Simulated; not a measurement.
## Single-point calculation, with input and output: Al25N24 (charge +1)

System: Al25N24 (defect cell, 49 atoms in the cell, total charge +1).
Method: DFT, PBE, plane waves, PAW, no spin polarisation.

The structure derives from a Materials Project entry.

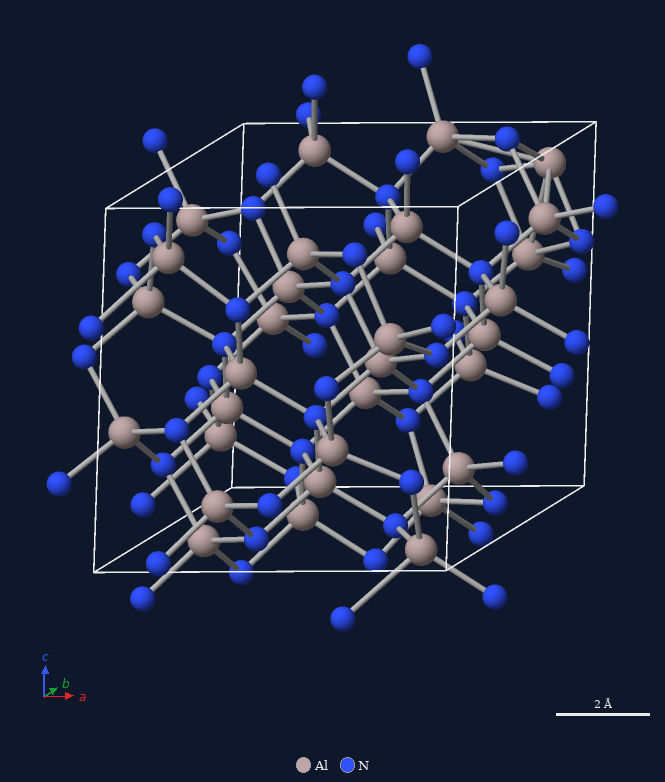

Figure 1. The structure as given in the input (ball-and-stick view of the cell of the calculation, seen slightly off an axis; bonded neighbours outside the cell are drawn too). An atom can appear more than once, as a periodic image. Near neighbours in the periodic cell (some may lie outside the picture): Al has 4 N at 1.85 to 1.92 Å; Al has 1 Al at 2.38 to 2.40 Å and 4 N at 1.83 to 2.33 Å; N has 4 Al at 1.83 to 1.92 Å; N has 5 Al at 1.86 to 2.33 Å; Al has 6 Al at 2.38 to 2.40 Å and 3 N at 1.86 Å.

Summary:

```csv
quantity,value
outcome,converged
electrons treated,194
free energy,−22721.5822 eV
Fermi energy,10.989 eV
gap on the k-point mesh,1.84 eV
largest force (length of the vector),0.013 eV/Å
hardware,"4 threads of Intel Xeon (Granite Rapids), 32 GiB of memory available, shared host"
wall time,2.9 s (CPU time 10 s)
peak memory,1 GiB
```

Notes:

Settings chosen away from the usual ones: basis.ecutrho_ratio set to 4; scf.mixing.preconditioner set to resta. The cell is charged and computed with a neutralising background, so its energy and pressure depend on the cell and aren't those of a real crystal.

Input:
```yaml
crystal:
  lattice:
    - [6.2604168406, 0.0, -5.0180433216]
    - [-3.1302084203, -5.4216800222, -5.0180433216]
    - [-3.1302084203, 5.4216800222, -5.0180433216]
  atoms:
    - { symbol: Al, position: [0.1781733526, 0.3427964462, 0.0059275318] }
    - { symbol: Al, position: [0.3355727865, 0.4981679608, 0.6665220385] }
    - { symbol: Al, position: [0.0059275318, 0.1781733526, 0.3427964462] }
    - { symbol: Al, position: [0.8340391861, 0.5019590117, 0.1645113262] }
    - { symbol: Al, position: [0.5019590117, 0.1645113262, 0.8340391861] }
    - { symbol: Al, position: [0.6665220385, 0.3355727865, 0.4981679608] }
    - { symbol: Al, position: [0.3427964462, 0.0059275318, 0.1781733526] }
    - { symbol: Al, position: [0.0030860215, 0.6356424576, 0.8190103406] }
    - { symbol: Al, position: [0.1645113262, 0.8340391861, 0.5019590117] }
    - { symbol: Al, position: [0.6356424576, 0.8190103406, 0.0030860215] }
    - { symbol: Al, position: [0.8190103406, 0.0030860215, 0.6356424576] }
    - { symbol: Al, position: [0.4981679608, 0.6665220385, 0.3355727865] }
    - { symbol: Al, position: [0.8597349978, 0.1758136318, 0.0172710522] }
    - { symbol: Al, position: [0.0022581733, 0.3324028266, 0.6653892745] }
    - { symbol: Al, position: [0.6653892745, 0.0022581733, 0.3324028266] }
    - { symbol: Al, position: [0.5057251041, 0.3338588747, 0.1688732976] }
    - { symbol: Al, position: [0.1758136318, 0.0172710522, 0.8597349978] }
    - { symbol: Al, position: [0.3338588747, 0.1688732976, 0.5057251041] }
    - { symbol: Al, position: [0.0172710522, 0.8597349978, 0.1758136318] }
    - { symbol: Al, position: [0.6665556377, 0.4929024177, 0.831246166] }
    - { symbol: Al, position: [0.831246166, 0.6665556377, 0.4929024177] }
    - { symbol: Al, position: [0.3324028266, 0.6653892745, 0.0022581733] }
    - { symbol: Al, position: [0.4929024177, 0.831246166, 0.6665556377] }
    - { symbol: Al, position: [0.1688732976, 0.5057251041, 0.3338588747] }
    - { symbol: "N", position: [0.0525046438, 0.2313147283, 0.8734163969] }
    - { symbol: "N", position: [0.205821493, 0.3752553643, 0.5379936595] }
    - { symbol: "N", position: [0.8734163969, 0.0525046438, 0.2313147283] }
    - { symbol: "N", position: [0.7105705487, 0.3698631267, 0.038372256] }
    - { symbol: "N", position: [0.3698631267, 0.038372256, 0.7105705487] }
    - { symbol: "N", position: [0.5379936595, 0.205821493, 0.3752553643] }
    - { symbol: "N", position: [0.2313147283, 0.8734163969, 0.0525046438] }
    - { symbol: "N", position: [0.8668711901, 0.5325928504, 0.695092221] }
    - { symbol: "N", position: [0.038372256, 0.7105705487, 0.3698631267] }
    - { symbol: "N", position: [0.5325928504, 0.695092221, 0.8668711901] }
    - { symbol: "N", position: [0.695092221, 0.8668711901, 0.5325928504] }
    - { symbol: "N", position: [0.3752553643, 0.5379936595, 0.205821493] }
    - { symbol: "N", position: [0.0416586406, 0.3794501444, 0.206711037] }
    - { symbol: "N", position: [0.2109466153, 0.5431505919, 0.8721961589] }
    - { symbol: "N", position: [0.8721961589, 0.2109466153, 0.5431505919] }
    - { symbol: "N", position: [0.7048074914, 0.5393715249, 0.3678094776] }
    - { symbol: "N", position: [0.3794501444, 0.206711037, 0.0416586406] }
    - { symbol: "N", position: [0.5393715249, 0.3678094776, 0.7048074914] }
    - { symbol: "N", position: [0.206711037, 0.0416586406, 0.3794501444] }
    - { symbol: "N", position: [0.8637046585, 0.7029401506, 0.0226032475] }
    - { symbol: "N", position: [0.0226032475, 0.8637046585, 0.7029401506] }
    - { symbol: "N", position: [0.5431505919, 0.8721961589, 0.2109466153] }
    - { symbol: "N", position: [0.7029401506, 0.0226032475, 0.8637046585] }
    - { symbol: "N", position: [0.3678094776, 0.7048074914, 0.5393715249] }
    - { symbol: Al, position: [0.9080974244, 0.9080974244, 0.9080974244] }
  host:
    lattice:
      - [3.1302084203, 0.0, 0.0]
      - [-1.5651042101, 2.7108400111, 0.0]
      - [0.0, 0.0, 5.0180433216]
    atoms:
      - { symbol: Al, position: [0.6666666667, 0.3333333333, 0.4992342258] }
      - { symbol: Al, position: [0.3333333333, 0.6666666667, 0.9992342258] }
      - { symbol: "N", position: [0.6666666667, 0.3333333333, 0.8807657742] }
      - { symbol: "N", position: [0.3333333333, 0.6666666667, 0.3807657742] }
total_charge: 1
basis:
  ecutwfc: 420
  xc_grid: 2
  ecutrho_ratio: 4
kpoints:
  mp_grid: { grid: [2, 2, 2], shift: [0.5, 0.5, 0.5] }
hamiltonian:
  xc: pbe
scf:
  occupations: { method: gaussian, width: 0.01 }
  mixing: { preconditioner: resta }
output:
  forces: true
  eigenvalues: true
```

Launch command:
```bash
dft run input.yaml --threads 4 --pin off --max-ram 10240MiB --backend cpu --events-out ev --progress --plain --runs-dir out
```

Log:
```
Engine: dft, x86_64-unknown-linux-gnu
Pseudopotentials: kind: paw
Pseudopotential: Al, paw, valence charge 3, recommended cutoff 420 eV (normal), Al.paw
Pseudopotential: N, paw, valence charge 5, recommended cutoff 420 eV (normal), N.paw
Functional definition: PBE
  parameter kappa = 0.804
  parameter beta = 0.06672455060314922
  exchange = pbe_x(kappa = kappa, mu = beta*pi^2/3)
  correlation = pbe_c(beta = beta)
Crystal: 49 atoms, lattice volume = 510.967 Å³
Basis set: ecut = 420 eV, 9983 PW (Γ), exchange–correlation on 108×108×108 points (8 copies of the dense FFT grid, shifted against one another)
Bands: 146, of which v1, the nominal top of the filled ones, is band 97 counted from 1 (96 counted from 0)
Symmetry: 3 space group operations
Space group: R3 (ITA 146), of the structure as read, at distance tolerance 8.0e-5 Å
k-points: 2 of 8 (time reversal used)
Non-local potential: Al, projectors of the file, l = 0: 2, l = 1: 2, l = 2: 1
Non-local potential: N, projectors of the file, l = 0: 2, l = 1: 2, l = 2: 1
PAW form: soft (Blöchl's): semilocal exchange-correlation on the pseudo side does not see the compensation charge
PAW one-centre angular grid: Al, 110 points (default); XC on 64 Gauss nodes
PAW one-centre angular grid: N, 110 points (default); XC on 64 Gauss nodes
Initial density: superposition of atomic densities (neutral atoms scaled as one to the charged cell's electrons: chi_scale 0, normalization atom), corrected by the library's trained network
Initial wavefunctions: pseudopotential atomic-orbital guess
Functional: x = pbe(κ = 0.804, μ = 0.2195149727645171), c = pbe(β = 0.06672455060314922)
SCF iter   1: F=—  HF=-22721.789585 eV  |F-HF|=—  |Δ(HF+E_count)|=         —  Δρ=9.61e-3  dr2=6.65e-1  ethr=1.77e-3  ⟨swp⟩=6.0  Hψ=1327  notcnv=0  defer=38
preconditioner: resta → Resta (q_TF=auto, 2.322 Å⁻¹)  ε∞=4.1, the Penn estimate 4.113023814341129  [insulator: Δε(μ)=2.284 eV  Ē_g=12.968 eV  σ=0.010 eV  W_gap=1.00  ℏωp=22.9 eV]
SCF iter   2: F=—  HF=-22721.612751 eV  |F-HF|=—  |Δ(HF+E_count)|=   1.77e-1  Δρ=3.59e-3  dr2=9.95e-2  ethr=3.43e-4  ⟨swp⟩=3.0  Hψ=530  notcnv=0  defer=90
SCF iter   3: F=—  HF=-22721.586725 eV  |F-HF|=—  |Δ(HF+E_count)|=   2.60e-2  Δρ=1.52e-3  dr2=1.72e-2  ethr=5.13e-5  ⟨swp⟩=3.0  Hψ=362  notcnv=0  defer=24
automatic band count: iteration 3 solves 113 bands in place of 146: the levels show a gap, and the empty bands left out lie too high to hold charge; the band table lists the bands solved (type scf.n_extra_bands for more)
SCF iter   4: F=—  HF=-22721.582205 eV  |F-HF|=—  |Δ(HF+E_count)|=   4.52e-3  Δρ=4.55e-4  dr2=1.03e-3  ethr=8.84e-6  ⟨swp⟩=3.0  Hψ=422  notcnv=0  defer=24
SCF iter   5: F=—  HF=-22721.582166 eV  |F-HF|=—  |Δ(HF+E_count)|=   3.92e-5  Δρ=2.15e-4  dr2=2.47e-4  ethr=5.29e-7  ⟨swp⟩=2.0  Hψ=392  notcnv=0  defer=24
SCF iter   6: F=—  HF=-22721.582126 eV  |F-HF|=—  |Δ(HF+E_count)|=   4.02e-5  Δρ=4.29e-5  dr2=8.73e-6  ethr=1.27e-7  ⟨swp⟩=2.0  Hψ=348  notcnv=0  defer=24
SCF iter   7: F=—  HF=-22721.582152 eV  |F-HF|=—  |Δ(HF+E_count)|=   2.65e-5  Δρ=2.10e-5  dr2=2.27e-6  ethr=4.50e-9  ⟨swp⟩=2.0  Hψ=396  notcnv=0  defer=24
SCF iter   8: F=—  HF=-22721.582152 eV  |F-HF|=—  |Δ(HF+E_count)|=   3.19e-7  Δρ=5.04e-6  dr2=1.13e-7  ethr=1.17e-9  ⟨swp⟩=2.0  Hψ=377  notcnv=0  defer=24
SCF iter   9: F=-22721.582152 eV  HF=-22721.582152 eV  |F-HF|=5.97e-10  |Δ(HF+E_count)|=   6.43e-8  Δρ=1.13e-6  dr2=6.72e-9  ethr=5.15e-11  ⟨swp⟩=11.5  Hψ=840  notcnv=0
SCF 1 converged in 9 iterations: F = -22721.582152 eV  dr2 = 6.72e-9
  greatest PAW one-centre occupation: 0.794 electrons in one spin orbital (limit 2), on the N atom at site 30 (counted from 0), in its partial waves of l = 0
SCF converged after 9 iterations
Free energy (F): -22721.582152 eV
Harris-Foulkes:  -22721.582152 eV  (|F-HF|=5.97e-10)
Internal energy: -22721.582152 eV  (E = F + TS)
E sigma→0 (E₀):  -22721.582152 eV
Fermi energy:    10.989492 eV
--- Per-component energies (eV) ---
  E_band       = 387.353486
  E_kinetic    = 3845.093281
  E_local      = -5396.583638  (includes V_loc(G=0)·N_el)
  E_nonlocal   = 1340.815916
  E_hartree    = 1885.870070
  E_xc         = -2478.083471
  E_vxc        = -2612.672367  (∫ρ·V_xc dr)
  E_paw        = -14750.422608  (= ΣΔE_a)
  E_vpaw       = -561.041680  (= ΣTr[D̂ρ^β])
  E_aug_tail   = 0.002330  (compensation charges beyond the density's cutoff)
  E_ewald      = -7168.274032
  E_smearing   = -0.000000  (= −TS)
  E_closure    = -0.000000  (closes the sum)
  E_deformation_potential = 17.338111  (in the stress; not in F)
  Σ components = -22721.582152   (vs F -22721.582152, Δ=0.00e0)
--- Forces (eV/Å), atoms counted from 1 ---
  atom   1  Al     0.00272787    -0.00041550    -0.01102059
  atom   2  Al     0.00068750    -0.00068034     0.00136090
  atom   3  Al    -0.00172377    -0.00215465    -0.01102059
  atom   4  Al     0.00445918    -0.00068442    -0.00188788
  atom   5  Al    -0.00163686     0.00420398    -0.00188788
  atom   6  Al    -0.00093294    -0.00025522     0.00136090
  atom   7  Al    -0.00100410     0.00257015    -0.01102059
  atom   8  Al    -0.00041506     0.00164464    -0.00198131
  atom   9  Al    -0.00282232    -0.00351955    -0.00188788
  atom  10  Al    -0.00121676    -0.00118177    -0.00198131
  atom  11  Al     0.00163183    -0.00046286    -0.00198131
  atom  12  Al     0.00024544     0.00093556     0.00136090
  atom  13  Al    -0.00091450     0.00230639     0.00014519
  atom  14  Al     0.00559967     0.00115008     0.01222637
  atom  15  Al    -0.00180384    -0.00542450     0.01222637
  atom  16  Al    -0.00574581     0.00070808    -0.00089707
  atom  17  Al    -0.00154014    -0.00194517     0.00014519
  atom  18  Al     0.00225969    -0.00533005    -0.00089707
  atom  19  Al     0.00245464    -0.00036121     0.00014519
  atom  20  Al    -0.00009318     0.00278624     0.00176866
  atom  21  Al     0.00245955    -0.00131242     0.00176866
  atom  22  Al    -0.00379584     0.00427442     0.01222637
  atom  23  Al    -0.00236637    -0.00147382     0.00176866
  atom  24  Al     0.00348612     0.00462197    -0.00089707
  atom  25  N     -0.00019180     0.00324248     0.00507837
  atom  26  N     -0.00249696     0.00438112     0.00327085
  atom  27  N      0.00290397    -0.00145513     0.00507837
  atom  28  N     -0.00107343    -0.00665530    -0.00323672
  atom  29  N      0.00630038     0.00239803    -0.00323672
  atom  30  N      0.00504264    -0.00002813     0.00327085
  atom  31  N     -0.00271217    -0.00178735     0.00507837
  atom  32  N     -0.00098998     0.00073547    -0.00794382
  atom  33  N     -0.00522694     0.00425727    -0.00323672
  atom  34  N     -0.00014194    -0.00122508    -0.00794382
  atom  35  N      0.00113192     0.00048962    -0.00794382
  atom  36  N     -0.00254568    -0.00435299     0.00327085
  atom  37  N     -0.00011906    -0.00259135     0.00412850
  atom  38  N     -0.00383508     0.00324204     0.00242493
  atom  39  N      0.00472522     0.00170026     0.00242493
  atom  40  N      0.00310060     0.00208595    -0.00609819
  atom  41  N      0.00230371     0.00119256     0.00412850
  atom  42  N     -0.00335678     0.00164222    -0.00609819
  atom  43  N     -0.00218464     0.00139879     0.00412850
  atom  44  N      0.00201711     0.00078619     0.00586588
  atom  45  N     -0.00032769    -0.00213996     0.00586588
  atom  46  N     -0.00089015    -0.00494229     0.00242493
  atom  47  N     -0.00168942     0.00135377     0.00586588
  atom  48  N      0.00025619    -0.00372817    -0.00609819
  atom  49  Al     0.00000000    -0.00000000    -0.00962226
  max |Σ_I F_I| component: 1.00e-5 eV/Å
--- Band table (eV) ---
  k-point 0: bands = ["-7.8262", "-7.1537", "-7.0387", "-6.9301", "-6.6074", "-6.5523", "-6.4915", "-6.2552", "-6.1475", "-6.0747", "-6.0159", "-5.9630", "-5.9107", "-5.8964", "-5.6015", "-5.5925", "-5.5064", "-5.4336", "-5.4269", "-5.3653", "-5.3410", "-5.3192", "-5.2978", "-5.2903", "1.0703", "1.4598", "1.4727", "1.8812", "2.0390", "2.1609", "2.2430", "2.3203", "2.3314", "2.4143", "2.4317", "2.4790", "2.5167", "2.7284", "2.7314", "2.8008", "2.9871", "3.1024", "3.1712", "3.1871", "3.1925", "3.3237", "3.5613", "3.6858", "3.6898", "3.6989", "3.8344", "3.9060", "3.9499", "4.5667", "4.5952", "4.6357", "4.6952", "4.8603", "4.8783", "4.9712", "5.0797", "5.1285", "5.1632", "5.1991", "5.2653", "5.2932", "5.2942", "5.4006", "5.4224", "5.4460", "5.4533", "5.6954", "5.7507", "5.8110", "5.9050", "6.0251", "6.0398", "6.0562", "6.1325", "6.1668", "6.1812", "6.1881", "6.2728", "6.2737", "6.2816", "6.3232", "6.3440", "6.3760", "6.3905", "6.4444", "6.5077", "6.6404", "6.7010", "6.7219", "6.8858", "6.9130", "10.0363", "11.9119", "11.9308", "12.1261", "12.2820", "12.6909", "12.9487", "12.9686", "13.1525", "13.3326", "13.3402", "13.4711", "13.6977", "13.7504", "13.8536", "13.9827", "14.0114"]
  k-point 1: bands = ["-7.7796", "-7.2740", "-7.0423", "-6.9914", "-6.6204", "-6.4773", "-6.4237", "-6.2219", "-6.1524", "-6.0099", "-5.9460", "-5.8981", "-5.8456", "-5.8111", "-5.7123", "-5.6719", "-5.6299", "-5.6062", "-5.4640", "-5.3981", "-5.3423", "-5.2845", "-5.2434", "-5.2042", "1.1982", "1.6667", "1.7539", "1.8264", "1.9522", "2.0118", "2.1123", "2.1981", "2.2387", "2.2846", "2.3748", "2.4173", "2.4418", "2.5122", "2.5680", "2.5758", "2.9658", "3.1573", "3.1970", "3.2453", "3.5038", "3.5812", "3.7249", "3.8501", "3.8996", "3.9465", "4.0059", "4.1454", "4.2819", "4.3264", "4.4428", "4.5488", "4.6175", "4.7000", "4.7338", "4.8277", "4.9507", "5.0125", "5.0581", "5.1126", "5.1515", "5.2593", "5.3548", "5.4421", "5.4704", "5.5406", "5.5986", "5.6461", "5.6817", "5.7480", "5.7812", "5.8337", "6.0105", "6.0530", "6.0700", "6.1040", "6.1916", "6.2466", "6.2667", "6.3038", "6.3425", "6.3538", "6.3989", "6.4418", "6.4662", "6.5408", "6.5850", "6.5989", "6.6147", "6.6705", "6.8330", "7.0681", "10.0670", "12.2326", "12.3783", "12.4651", "12.7406", "12.8851", "12.9809", "13.0550", "13.0970", "13.2127", "13.2889", "13.3476", "13.4045", "13.4748", "13.5394", "13.6035", "13.7552"]
```
